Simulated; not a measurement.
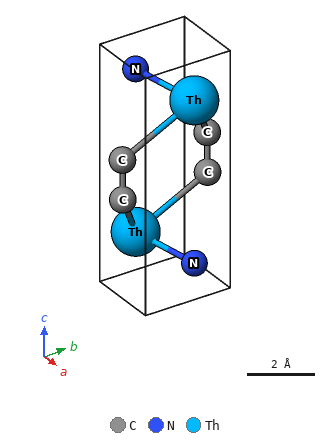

The starting structure (ball-and-stick view of the reduced cell, seen slightly off an axis). Near neighbours in the crystal (not all of them lie inside the picture): C has 1 C at 1.25 Å and 3 Th at 2.84 Å; N has 4 Th at 2.34 to 2.38 Å; Th has 3 C at 2.84 Å and 4 N at 2.34 to 2.38 Å.

# Geometry relaxation of ThCN (part 1 of 2)

- system: ThCN (C2/m, 6 atoms in the cell)
- method: DFT PBE, scalar-relativistic, plane waves, PAW, no spin polarisation

The structure derives from a Materials Project entry. It belongs to a series of runs on one base structure; here: volume 17.186 Å³/atom.

Log
```
Engine: dft, aarch64-unknown-linux-gnu
Pseudopotentials: kind: paw
Pseudopotential: C, paw, valence charge 4, recommended cutoff 420 eV (normal), C.paw
Pseudopotential: N, paw, valence charge 5, recommended cutoff 420 eV (normal), N.paw
Pseudopotential: Th, paw, valence charge 12, recommended cutoff 420 eV (normal), Th.paw
Functional definition: PBE
  parameter kappa = 0.804
  parameter beta = 0.06672455060314922
  exchange = pbe_x(kappa = kappa, mu = beta*pi^2/3)
  correlation = pbe_c(beta = beta)
Crystal: 6 atoms, lattice volume = 103.115 Å³
Basis set: ecut = 420 eV, 2047 PW (Γ), exchange–correlation on 54×54×100 points (8 copies of the dense FFT grid, shifted against one another)
Bands: 27, of which v1, the nominal top of the filled ones, is band 21 counted from 1 (20 counted from 0)
Symmetry: 4 space group operations
Space group: C2/m (ITA 12), of the structure as read, at distance tolerance 4.7e-5 Å
k-points: 47 of 144
Non-local potential: C, projectors of the file, l = 0: 2, l = 1: 2, l = 2: 1
Non-local potential: N, projectors of the file, l = 0: 2, l = 1: 2, l = 2: 1
Non-local potential: Th, projectors of the file, l = 0: 3, l = 1: 2, l = 2: 2, l = 3: 3
PAW form: soft (Blöchl's): semilocal exchange-correlation on the pseudo side does not see the compensation charge
PAW one-centre angular grid: C, 110 points (default); XC on 64 Gauss nodes
PAW one-centre angular grid: N, 110 points (default); XC on 64 Gauss nodes
PAW one-centre angular grid: Th, 590 points (default); XC on 64 Gauss nodes
Initial density: superposition of atomic densities (neutral atoms: chi_scale 0, normalization atom), corrected by the library's trained network
Initial wavefunctions: pseudopotential atomic-orbital guess
Functional: x = pbe(κ = 0.804, μ = 0.2195149727645171), c = pbe(β = 0.06672455060314922)
SCF iter   1: F=—  HF=-27742.800180 eV  |F-HF|=—  |Δ(HF+E_count)|=         —  Δρ=4.94e-3  dr2=2.23e-2  ethr=1.77e-3  ⟨swp⟩=5.3  Hψ=6044  notcnv=0
preconditioner: auto → Resta (q_TF=auto, 2.349 Å⁻¹)  ε∞=4.9  [insulator: Δε(μ)=2.126 eV  Ē_g=11.457 eV  σ=0.050 eV  W_gap=1.00  n_scr=22 (ndim 8)  ℏωp=22.5 eV  f_vac=0.004  D(μ)=0.00/eV (n_scr^D=0)  ε∞_Penn≈4.9]
SCF iter   2: F=—  HF=-27742.803117 eV  |F-HF|=—  |Δ(HF+E_count)|=   2.94e-3  Δρ=2.49e-3  dr2=3.39e-3  ethr=5.31e-5  ⟨swp⟩=2.1  Hψ=2419  notcnv=0  defer=75
SCF iter   3: F=—  HF=-27742.805150 eV  |F-HF|=—  |Δ(HF+E_count)|=   2.03e-3  Δρ=1.22e-3  dr2=8.90e-4  ethr=8.08e-6  ⟨swp⟩=2.0  Hψ=1635  notcnv=0  defer=75
SCF iter   4: F=—  HF=-27742.806096 eV  |F-HF|=—  |Δ(HF+E_count)|=   9.46e-4  Δρ=2.65e-4  dr2=5.74e-5  ethr=2.12e-6  ⟨swp⟩=3.0  Hψ=2079  notcnv=0  defer=75
SCF iter   5: F=—  HF=-27742.806145 eV  |F-HF|=—  |Δ(HF+E_count)|=   4.90e-5  Δρ=7.16e-5  dr2=6.90e-6  ethr=1.37e-7  ⟨swp⟩=2.1  Hψ=1752  notcnv=0  defer=75
SCF iter   6: F=—  HF=-27742.806155 eV  |F-HF|=—  |Δ(HF+E_count)|=   9.91e-6  Δρ=1.67e-5  dr2=4.14e-7  ethr=1.64e-8  ⟨swp⟩=2.2  Hψ=1852  notcnv=0  defer=75
SCF iter   7: F=-27742.806155 eV  HF=-27742.806155 eV  |F-HF|=1.01e-8  |Δ(HF+E_count)|=   4.35e-7  Δρ=3.83e-6  dr2=2.52e-8  ethr=2.38e-10  ⟨swp⟩=12.8  Hψ=6578  notcnv=0
SCF 1 converged in 7 iterations: F = -27742.806155 eV  dr2 = 2.52e-8
  greatest PAW one-centre occupation: 0.979 electrons in one spin orbital (limit 2), on the Th atom at site 5 (counted from 0), in its partial waves of l = 0
relax step   1: F+E_penalty+E_count = -27742.80615521 eV  Δ(F+E_penalty+E_count) = +0.000e0 eV  max|allowed force component| = 8.314e-1 eV/Å  Δτ_max = 0.0000 Å  P = +1.269 GPa  Ω = 103.115 Å³  fix = [volume]  reactions: volume +1.269 GPa  (7 SCF iters, dr2 threshold 1.00e-7 eV, accepted)
Basis set: ecut = 420 eV, 2017 PW (Γ), exchange–correlation on 54×54×100 points (8 copies of the dense FFT grid, shifted against one another)
Initial density: handed on by an earlier stage of this run
Initial wavefunctions: those handed on with the density
iter 1 solved again at ethr=2.87e-4 eV; its pass at ethr=3.10e-3 eV (dr2=1.20e-1 eV) is discarded
SCF iter   1: F=—  HF=-27742.749711 eV  |F-HF|=—  |Δ(HF+E_count)|=         —  Δρ=9.79e-3  dr2=1.22e-1  ethr=2.87e-4  ⟨swp⟩=1.5  Hψ=8818  notcnv=0
preconditioner: auto → Resta (q_TF=auto, 2.349 Å⁻¹)  ε∞=5.0  [insulator: Δε(μ)=1.606 eV  Ē_g=11.278 eV  σ=0.050 eV  W_gap=1.00  n_scr=22 (ndim 8)  ℏωp=22.5 eV  f_vac=0.000  D(μ)=0.00/eV (n_scr^D=0)  ε∞_Penn≈5.0]
SCF iter   2: F=—  HF=-27742.730749 eV  |F-HF|=—  |Δ(HF+E_count)|=   1.90e-2  Δρ=4.26e-3  dr2=1.64e-2  ethr=2.87e-4  ⟨swp⟩=2.3  Hψ=2129  notcnv=0
SCF iter   3: F=—  HF=-27742.728424 eV  |F-HF|=—  |Δ(HF+E_count)|=   2.32e-3  Δρ=2.11e-3  dr2=3.93e-3  ethr=3.90e-5  ⟨swp⟩=2.2  Hψ=2000  notcnv=0
SCF iter   4: F=—  HF=-27742.728547 eV  |F-HF|=—  |Δ(HF+E_count)|=   1.23e-4  Δρ=9.81e-4  dr2=9.71e-4  ethr=9.36e-6  ⟨swp⟩=1.3  Hψ=1388  notcnv=0
SCF iter   5: F=—  HF=-27742.728710 eV  |F-HF|=—  |Δ(HF+E_count)|=   1.64e-4  Δρ=2.30e-4  dr2=6.05e-5  ethr=2.31e-6  ⟨swp⟩=2.9  Hψ=2264  notcnv=0
SCF iter   6: F=—  HF=-27742.728746 eV  |F-HF|=—  |Δ(HF+E_count)|=   3.58e-5  Δρ=3.36e-5  dr2=1.57e-6  ethr=1.44e-7  ⟨swp⟩=2.4  Hψ=2050  notcnv=0
SCF iter   7: F=-27742.728747 eV  HF=-27742.728747 eV  |F-HF|=1.35e-10  |Δ(HF+E_count)|=   1.20e-6  Δρ=6.69e-6  dr2=7.16e-8  ethr=1.43e-9  ⟨swp⟩=9.9  Hψ=7055  notcnv=0
SCF 2 converged in 7 iterations: F = -27742.728747 eV  dr2 = 7.16e-8
relax step   2: F+E_penalty+E_count = -27742.72874739 eV  Δ(F+E_penalty+E_count) = +7.741e-2 eV  max|allowed force component| = 1.438e0 eV/Å  Δτ_max = 0.0761 Å  P = -2.238 GPa  Ω = 103.115 Å³  energy of the carried Pulay correction = +6.164e-17 eV  fix = [volume]  (7 SCF iters, dr2 threshold 6.00e-7 eV, rejected (line search))
Basis set: ecut = 420 eV, 2041 PW (Γ), exchange–correlation on 54×54×100 points (8 copies of the dense FFT grid, shifted against one another)
iter 1 solved again at ethr=1.43e-4 eV; its pass at ethr=3.10e-3 eV (dr2=5.99e-2 eV) is discarded
SCF iter   1: F=—  HF=-27742.828434 eV  |F-HF|=—  |Δ(HF+E_count)|=         —  Δρ=6.88e-3  dr2=5.93e-2  ethr=1.43e-4  ⟨swp⟩=1.3  Hψ=8817  notcnv=0
preconditioner: auto → Resta (q_TF=auto, 2.349 Å⁻¹)  ε∞=4.9  [insulator: Δε(μ)=2.100 eV  Ē_g=11.429 eV  σ=0.050 eV  W_gap=1.00  n_scr=22 (ndim 8)  ℏωp=22.5 eV  f_vac=0.011  D(μ)=0.00/eV (n_scr^D=0)  ε∞_Penn≈4.9]
SCF iter   2: F=—  HF=-27742.819173 eV  |F-HF|=—  |Δ(HF+E_count)|=   9.26e-3  Δρ=2.90e-3  dr2=6.81e-3  ethr=1.41e-4  ⟨swp⟩=2.0  Hψ=2098  notcnv=0
SCF iter   3: F=—  HF=-27742.818411 eV  |F-HF|=—  |Δ(HF+E_count)|=   7.62e-4  Δρ=1.43e-3  dr2=1.70e-3  ethr=1.62e-5  ⟨swp⟩=2.1  Hψ=1911  notcnv=0  defer=1
SCF iter   4: F=—  HF=-27742.818580 eV  |F-HF|=—  |Δ(HF+E_count)|=   1.69e-4  Δρ=3.39e-4  dr2=1.68e-4  ethr=4.06e-6  ⟨swp⟩=2.2  Hψ=1782  notcnv=0  defer=1
SCF iter   5: F=—  HF=-27742.818687 eV  |F-HF|=—  |Δ(HF+E_count)|=   1.07e-4  Δρ=8.02e-5  dr2=1.75e-5  ethr=3.99e-7  ⟨swp⟩=2.3  Hψ=1988  notcnv=0  defer=1
SCF iter   6: F=—  HF=-27742.818685 eV  |F-HF|=—  |Δ(HF+E_count)|=   1.44e-6  Δρ=2.45e-5  dr2=1.08e-6  ethr=4.17e-8  ⟨swp⟩=2.0  Hψ=1898  notcnv=0  defer=1
SCF iter   7: F=—  HF=-27742.818684 eV  |F-HF|=—  |Δ(HF+E_count)|=   1.69e-6  Δρ=5.58e-6  dr2=2.54e-8  ethr=2.57e-9  ⟨swp⟩=2.0  Hψ=1983  notcnv=0  defer=1
SCF iter   8: F=—  HF=-27742.818684 eV  |F-HF|=—  |Δ(HF+E_count)|=   4.07e-8  Δρ=1.10e-6  dr2=1.27e-9  ethr=6.05e-11  ⟨swp⟩=2.0  Hψ=2059  notcnv=0  defer=1
SCF iter   9: F=-27742.818684 eV  HF=-27742.818684 eV  |F-HF|=9.46e-11  |Δ(HF+E_count)|=   2.72e-9  Δρ=2.33e-7  dr2=5.45e-11  ethr=1.00e-12  ⟨swp⟩=10.0  Hψ=6494  notcnv=0
SCF 3 converged in 9 iterations: F = -27742.818684 eV  dr2 = 5.45e-11
relax step   3: F+E_penalty+E_count = -27742.81868381 eV  Δ(F+E_penalty+E_count) = -1.253e-2 eV  max|allowed force component| = 8.801e-2 eV/Å  Δτ_max = 0.0197 Å  P = -0.092 GPa  Ω = 103.115 Å³  fix = [volume]  reactions: volume -0.092 GPa  (9 SCF iters, accepted)
iter 1 solved again at ethr=1.45e-7 eV; its pass at ethr=3.10e-3 eV (dr2=6.08e-5 eV) is discarded
SCF iter   1: F=—  HF=-27742.818938 eV  |F-HF|=—  |Δ(HF+E_count)|=         —  Δρ=2.54e-4  dr2=6.52e-5  ethr=1.45e-7  ⟨swp⟩=2.9  Hψ=8476  notcnv=0
preconditioner: auto → Resta (q_TF=auto, 2.349 Å⁻¹)  ε∞=4.9  [insulator: Δε(μ)=2.005 eV  Ē_g=11.396 eV  σ=0.050 eV  W_gap=1.00  n_scr=22 (ndim 8)  ℏωp=22.5 eV  f_vac=0.006  D(μ)=0.00/eV (n_scr^D=0)  ε∞_Penn≈4.9]
SCF iter   2: F=—  HF=-27742.818908 eV  |F-HF|=—  |Δ(HF+E_count)|=   2.96e-5  Δρ=1.05e-4  dr2=7.61e-6  ethr=1.45e-7  ⟨swp⟩=2.0  Hψ=1817  notcnv=0
SCF iter   3: F=—  HF=-27742.818908 eV  |F-HF|=—  |Δ(HF+E_count)|=   6.20e-7  Δρ=5.21e-5  dr2=2.10e-6  ethr=1.81e-8  ⟨swp⟩=2.0  Hψ=1768  notcnv=0
SCF iter   4: F=-27742.818908 eV  HF=-27742.818908 eV  |F-HF|=5.61e-8  |Δ(HF+E_count)|=   1.83e-7  Δρ=1.48e-5  dr2=3.32e-7  ethr=1.15e-9  ⟨swp⟩=4.5  Hψ=5951  notcnv=0
SCF 4 converged in 4 iterations: F = -27742.818908 eV  dr2 = 3.32e-7
relax step   4: F+E_penalty+E_count = -27742.81890802 eV  Δ(F+E_penalty+E_count) = -2.242e-4 eV  max|allowed force component| = 2.943e-2 eV/Å  Δτ_max = 0.0015 Å  P = -0.069 GPa  Ω = 103.115 Å³  energy of the carried Pulay correction = -3.082e-17 eV  fix = [volume]  reactions: volume -0.069 GPa  (4 SCF iters, dr2 threshold 4.84e-7 eV, accepted)
iter 1 solved again at ethr=1.69e-7 eV; its pass at ethr=3.10e-3 eV (dr2=7.11e-5 eV) is discarded
SCF iter   1: F=—  HF=-27742.819090 eV  |F-HF|=—  |Δ(HF+E_count)|=         —  Δρ=2.57e-4  dr2=8.69e-5  ethr=1.69e-7  ⟨swp⟩=2.9  Hψ=8495  notcnv=0
preconditioner: auto → Resta (q_TF=auto, 2.349 Å⁻¹)  ε∞=4.9  [insulator: Δε(μ)=2.000 eV  Ē_g=11.395 eV  σ=0.050 eV  W_gap=1.00  n_scr=22 (ndim 8)  ℏωp=22.5 eV  f_vac=0.006  D(μ)=0.00/eV (n_scr^D=0)  ε∞_Penn≈4.9]
SCF iter   2: F=—  HF=-27742.819053 eV  |F-HF|=—  |Δ(HF+E_count)|=   3.65e-5  Δρ=1.28e-4  dr2=1.85e-5  ethr=1.69e-7  ⟨swp⟩=2.3  Hψ=1706  notcnv=0
SCF iter   3: F=—  HF=-27742.819047 eV  |F-HF|=—  |Δ(HF+E_count)|=   6.51e-6  Δρ=3.76e-5  dr2=1.38e-6  ethr=4.39e-8  ⟨swp⟩=2.0  Hψ=1833  notcnv=0
SCF iter   4: F=—  HF=-27742.819046 eV  |F-HF|=—  |Δ(HF+E_count)|=   1.08e-7  Δρ=1.58e-5  dr2=2.50e-7  ethr=3.28e-9  ⟨swp⟩=2.0  Hψ=1833  notcnv=0
SCF iter   5: F=-27742.819046 eV  HF=-27742.819046 eV  |F-HF|=6.07e-9  |Δ(HF+E_count)|=   1.03e-8  Δρ=4.03e-6  dr2=1.70e-8  ethr=1.59e-10  ⟨swp⟩=7.1  Hψ=5554  notcnv=0
SCF 5 converged in 5 iterations: F = -27742.819046 eV  dr2 = 1.70e-8
relax step   5: F+E_penalty+E_count = -27742.81904647 eV  Δ(F+E_penalty+E_count) = -1.384e-4 eV  max|allowed force component| = 6.679e-3 eV/Å  Δτ_max = 0.0022 Å  P = -0.085 GPa  Ω = 103.115 Å³  energy of the carried Pulay correction = +1.233e-16 eV  fix = [volume]  reactions: volume -0.085 GPa  (5 SCF iters, dr2 threshold 6.69e-8 eV, accepted)
Initial wavefunctions: pseudopotential atomic-orbital guess (no wavefunctions were taken with the density)
iter 1 solved again at ethr=1.59e-8 eV; its pass at ethr=3.10e-3 eV (dr2=6.69e-6 eV) is discarded
SCF iter   1: F=—  HF=-27742.819197 eV  |F-HF|=—  |Δ(HF+E_count)|=         —  Δρ=2.63e-5  dr2=7.47e-8  ethr=1.59e-8  ⟨swp⟩=5.2  Hψ=10861  notcnv=0
preconditioner: auto → Resta (q_TF=auto, 2.349 Å⁻¹)  ε∞=4.9  [insulator: Δε(μ)=2.001 eV  Ē_g=11.395 eV  σ=0.050 eV  W_gap=1.00  n_scr=22 (ndim 8)  ℏωp=22.5 eV  f_vac=0.006  D(μ)=0.00/eV (n_scr^D=0)  ε∞_Penn≈4.9]
SCF iter   2: F=—  HF=-27742.819181 eV  |F-HF|=—  |Δ(HF+E_count)|=   1.60e-5  Δρ=1.36e-5  dr2=2.16e-8  ethr=1.78e-10  ⟨swp⟩=2.3  Hψ=2283  notcnv=0
SCF iter   3: F=—  HF=-27742.819181 eV  |F-HF|=—  |Δ(HF+E_count)|=   1.60e-7  Δρ=2.16e-6  dr2=3.82e-9  ethr=5.13e-11  ⟨swp⟩=2.0  Hψ=2160  notcnv=0
SCF iter   4: F=—  HF=-27742.819181 eV  |F-HF|=—  |Δ(HF+E_count)|=  8.62e-10  Δρ=7.31e-7  dr2=6.01e-10  ethr=9.10e-12  ⟨swp⟩=2.0  Hψ=1833  notcnv=0
SCF iter   5: F=-27742.819181 eV  HF=-27742.819181 eV  |F-HF|=1.31e-10  |Δ(HF+E_count)|=  2.69e-10  Δρ=3.15e-7  dr2=1.20e-10  ethr=1.00e-12  ⟨swp⟩=8.9  Hψ=5643  notcnv=0
SCF 6 converged in 5 iterations: F = -27742.819181 eV  dr2 = 1.20e-10
relax step   6: F+E_penalty+E_count = -27742.81918128 eV  Δ(F+E_penalty+E_count) = -1.348e-4 eV  max|allowed force component| = 6.421e-3 eV/Å  Δτ_max = 0.0000 Å  P = -0.085 GPa  Ω = 103.115 Å³  fix = [volume]  reactions: volume -0.085 GPa  stress off target by 1.90e-2 GPa on what of the cell is left free  SCF on the basis re-selected at this cell (its energy is not comparable with the rows above)  (5 SCF iters)
```

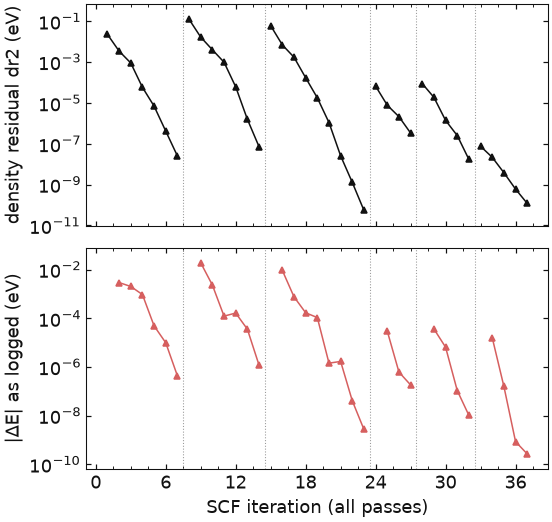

Convergence of the self-consistent field: density residual dr2 and size of the energy change against the SCF iteration. The dotted lines part the SCF passes of the relaxation: geometry steps, rejected trials and re-solves on a re-selected basis. The 6 passes take 4 to 9 iterations each, 37 in all.

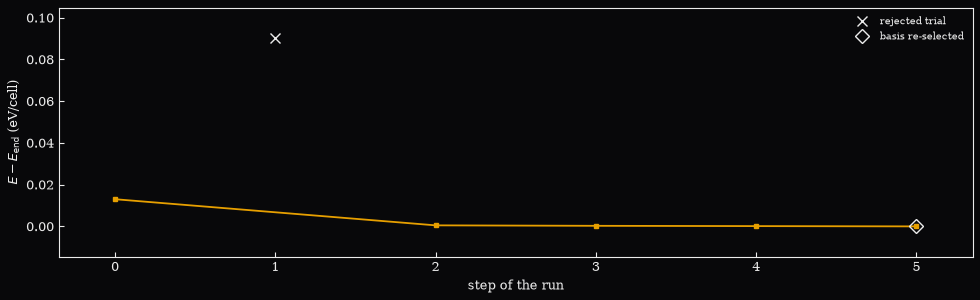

Progress of the relaxation, step by step (the first geometry is step 0 here and step 1 in the log).

Timing: the PBE fixed-volume relaxation behind this (6 atoms in its input) took 8.6 s of wall time on 8 threads of Arm Neoverse V1, with a peak memory of 0.59 GiB. Command: `dft run input.yaml --threads 8 --pin off --max-ram 12288MiB --backend cpu --events-out ev --progress --plain --runs-dir out`. The host was shared, and the program was a development build.
